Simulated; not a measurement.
# HCl₂ (doublet): correlated methods under varied settings at distance Cl1–H2 along a hydrogen transfer = 1.380 Å

Aim: run HCl₂ (doublet) at one geometry under a spread of methods and options, and see what each costs and gives.

The runs use an electronic-structure code, Gaussian basis; the settings change from run to run.

9 further runs of the same task are left out: 1 for a mislabelled method, 8 that didn't finish.

### 1 The system

The geometry derives from fragments relaxed apart (PBE0/def2-TZVP) and kept rigid, so it is no stationary point. A hydrogen atom is moved between rigid fragments.

3 atoms, charge 0, spin multiplicity 2.

Atoms are counted from 1 here; the program's logs count them from 0.

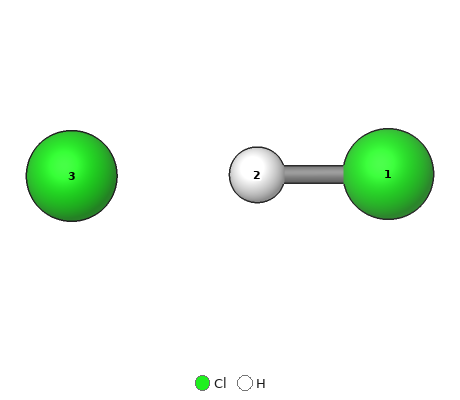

The geometry (chlorine green, hydrogen white); atoms are numbered from 1 in the order of the file.

### 2 NEVPT2(9,6)/6-31G

Contents of in.yaml:

```yaml
crystal:
  periodic: [false, false, false]
  atoms:
    - {symbol: Cl, position_ang: [0.000000, 0.000000, -1.571333]}
    - {symbol: H, position_ang: [0.000000, 0.000000, -0.191333]}
    - {symbol: Cl, position_ang: [0.000000, 0.000000, 1.762667]}
basis:
  gaussian: {orbitals: 6-31G}
magnetization: {spin_polarized: false, initial_magnetization: 1}
hamiltonian: {pseudopotentials: {relativity: scalar}}
correlation: {method: sc_nevpt2, electrons: valence, active_space: {window: {electrons: 9, orbitals: 6}}}
scf: {lower_state_search: full}
output: {forces: true}
```

On the command line:

```
$ dft run in.yaml --threads 1 --pin off --events-out ev --progress --plain --max-ram 2393MiB
```

The log of the run, shortened:

```text
Functional definition: HF
  name "HF"
  cite "Fock, Z. Phys. 61, 126 (1930) doi:10.1007/BF01340294"
  parent pbe
[...]
312 factors; integrals over basis functions are off by at most 3.1e-4 eV
[...]
mean field -25087.91994824 eV, -921.9640528951 hartree, gradient 1.2e-6 eV, S^2 0.750000; 19 other end points of the search recorded, 0 dependent functions left out
reference -25087.91994824 eV, -921.9640528951 hartree; 18, 17 occupied and 10, 11 virtual orbitals, 312 factors
state -25088.47966919 eV, -921.9846222606 hartree
state -25088.47966919 eV, -921.9846222606 hartree; corrected -25090.04211673 eV, -922.0420411484 hartree
[...]
Total energy: -25090.04211673 eV, -922.0420411484 hartree
Relativity: scalar
Atom 0 at     0.000000     0.000000    -1.571333 Å, force     0.000000     0.000000     0.517005 eV/Å
Atom 1 at     0.000000     0.000000    -0.191333 Å, force    -0.000000    -0.000000    -1.716768 eV/Å
Atom 2 at     0.000000     0.000000     1.762667 Å, force     0.000000     0.000000     1.199763 eV/Å
Dipole moment:    -0.000000     0.000000     0.557508 e Å
```

It took 2.6 s on 1 thread of Arm Neoverse V2, shared host.

From the report: 46 determinants; active occupations 2.00, 2.00, 2.00, 1.97, 1.00, 0.03.

### 3 HF/def2-mTZVP

Contents of in.yaml:

```yaml
crystal:
  periodic: [false, false, false]
  atoms:
    - {symbol: Cl, position_ang: [0.000000, 0.000000, -1.571333]}
    - {symbol: H, position_ang: [0.000000, 0.000000, -0.191333]}
    - {symbol: Cl, position_ang: [0.000000, 0.000000, 1.762667]}
basis:
  gaussian: {orbitals: def2-mTZVP}
magnetization: {spin_polarized: false, initial_magnetization: 1}
hamiltonian: {xc: hf}
output: {orbitals: {seedname: orbitals}}
```

Same command.

The log of the run:

```text
Functional definition: HF
  name "HF"
  cite "Fock, Z. Phys. 61, 126 (1930) doi:10.1007/BF01340294"
  parent pbe
  exchange = exact_x
  correlation = 0
407 factors; integrals over basis functions are off by at most 8.6e-4 eV
mean field evaluation 1: about -25020.8319 eV, gradient 1.1e1 eV
mean field evaluation 2: about -25020.8323 eV, gradient 1.1e1 eV
mean field evaluation 4: about -25021.8175 eV, gradient 1.3e0 eV
mean field evaluation 8: about -25021.8298 eV, gradient 4.4e-5 eV
mean field evaluation 16: about -25021.8979 eV, gradient 9.1e-1 eV
mean field evaluation 32: about -25020.8319 eV, gradient 1.1e1 eV
mean field evaluation 64: about -25018.9107 eV, gradient 1.6e1 eV
mean field evaluation 96: about -25021.8298 eV, gradient 7.1e-4 eV
mean field -25021.97497041 eV, -919.5406196588 hartree, gradient 3.4e-6 eV, S^2 0.750000; 3 other end points of the search recorded, 0 dependent functions left out
reference -25021.97497041 eV, -919.5406196588 hartree; 18, 17 occupied and 29, 30 virtual orbitals, 407 factors
Total energy: -25021.97497041 eV, -919.5406196588 hartree
```

Run time: 0.57 s. Hardware: 1 thread of Arm Neoverse V2, shared host.

### 4 CASSCF(11,6)/6-31G

in.yaml: that of step 3 with these lines changed.

```diff
@@ -7,5 +7,4 @@
 basis:
-  gaussian: {orbitals: def2-mTZVP}
+  gaussian: {orbitals: 6-31G}
 magnetization: {spin_polarized: false, initial_magnetization: 1}
-hamiltonian: {xc: hf}
-output: {orbitals: {seedname: orbitals}}
+correlation: {active_space: {window: {electrons: 11, orbitals: 6}, states: [{multiplicity: 2, weights: [1, 0.5]}]}}
```

The command is unchanged.

The log of the run, shortened:

```text
Functional definition: HF
  name "HF"
  cite "Fock, Z. Phys. 61, 126 (1930) doi:10.1007/BF01340294"
  parent pbe
[...]
519 factors; integrals over basis functions are off by at most 5.0e-8 eV
[...]
mean field -25019.94032955 eV, -919.4658479862 hartree, gradient 1.5e-6 eV, S^2 0.750000; 13 other end points of the search recorded, 0 dependent functions left out
reference -25019.94032955 eV, -919.4658479862 hartree; 18, 17 occupied and 10, 11 virtual orbitals, 519 factors
state -25019.93572671 eV, -919.4656788352 hartree
state -25019.92511766 eV, -919.4652889597 hartree
Total energy: -25019.93219036 eV, -919.4655488767 hartree
```

Run time: 2 s. Hardware: 1 thread of Arm Neoverse V2, shared host.

From the report: 6 determinants; active occupations (of the averaged states) 2.00, 2.00, 2.00, 2.00, 1.67, 1.33.

### 5 CCSD(T) on ROHF/cc-pVDZ

Contents of in.yaml:

```yaml
crystal:
  periodic: [false, false, false]
  atoms:
    - {symbol: Cl, position_ang: [0.000000, 0.000000, -1.571333]}
    - {symbol: H, position_ang: [0.000000, 0.000000, -0.191333]}
    - {symbol: Cl, position_ang: [0.000000, 0.000000, 1.762667]}
basis:
  gaussian: {orbitals: cc-pVDZ}
magnetization: {spin_polarized: false, initial_magnetization: 1}
correlation: {method: ccsd_t, electrons: outside_noble_gas}
accuracy: high
output: {forces: true}
```

Launched as before.

The log of the run, shortened:

```text
Functional definition: HF
  name "HF"
  cite "Fock, Z. Phys. 61, 126 (1930) doi:10.1007/BF01340294"
  parent pbe
[...]
799 factors; integrals over basis functions are off by at most 3.1e-9 eV
[...]
mean field -25021.98372995 eV, -919.5409415659 hartree, gradient 1.1e-8 eV, S^2 0.750000; 12 other end points of the search recorded, 0 dependent functions left out
[...]
determinant -25021.98372995 eV, -919.5409415659 hartree, with singles and doubles -25030.10025402 eV, -919.8392183239 hartree
determinant -25021.82464572 eV, -919.5350953282 hartree, with singles and doubles -25030.01626039 eV, -919.8361316151 hartree
determinant -25021.98372995 eV, -919.5409415659 hartree, with singles and doubles -25030.10037167 eV, -919.8392226474 hartree
determinant -25021.82464572 eV, -919.5350953282 hartree, with singles and doubles -25030.01635928 eV, -919.8361352492 hartree
10 core orbitals not correlated: weight in the atoms' cores, before any rotation towards them, 1.000 or more for the frozen orbitals, at most 0.000 for the correlated occupied ones
reference -25021.98372995 eV, -919.5409415659 hartree; 8, 7 occupied and 23, 24 virtual orbitals, 799 factors
second order -7.18719344 eV of doubles, -0.07703786 eV of singles
cycle   1  -8.11663956 eV  change    2.2e-6 eV  update   2.9e-6
[...]
cycle  14  -8.11663857 eV  change  -4.4e-10 eV  update   1.1e-9
perturbative correction -0.11729326 eV, -0.0043104478 hartree
[...]
Total energy: -25030.21766177 eV, -919.8435329793 hartree
Atom 0 at     0.000000     0.000000    -1.571333 Å, force    -0.000000     0.000000     1.673952 eV/Å
Atom 1 at     0.000000     0.000000    -0.191333 Å, force     0.000000    -0.000000    -2.522962 eV/Å
Atom 2 at     0.000000     0.000000     1.762667 Å, force    -0.000000     0.000000     0.849010 eV/Å
Dipole moment:     0.000000     0.000000     0.529127 e Å
```

Run time: 9 s. Hardware: 1 thread of Arm Neoverse V2, shared host.

From the report: correlation -8.2339 eV; T1 0.010; largest double amplitude 0.04.

### 6 The runs in one table

Where basis and cores are those of an earlier UCCSDT(Q)/cc-pVDZ run (-25030.2436 eV), and the state is the same kind, the miss against it is given.

| level | correlated | functions | energy (eV) | from UCCSDT(Q) (meV) | time |
| --- | --- | --- | --- | --- | --- |
| NEVPT2(9,6)/6-31G (relativity set) | valence | 28 | -25090.0421 |  | 2.6 s |
| HF/def2-mTZVP |  | 47 | -25021.9750 |  | 0.57 s |
| CASSCF(11,6)/6-31G (mean of several states) |  | 28 | -25019.9322 |  | 2 s |
| CCSD(T) on ROHF/cc-pVDZ | outside noble gas | 41 | -25030.2177 | 26.0 | 9 s |

### 7 Summary of results

| quantity | value |
| --- | --- |
| runs | 4 |
| quickest | HF/def2-mTZVP, 0.57 s |
| slowest | CCSD(T) on ROHF/cc-pVDZ, 9 s |

What this shows: Total energies in different bases, with other cores or another treatment of relativity can't be set against each other. CCSD(T) on ROHF/cc-pVDZ took 16 times as long as HF/def2-mTZVP; the jobs differ in more than the method.
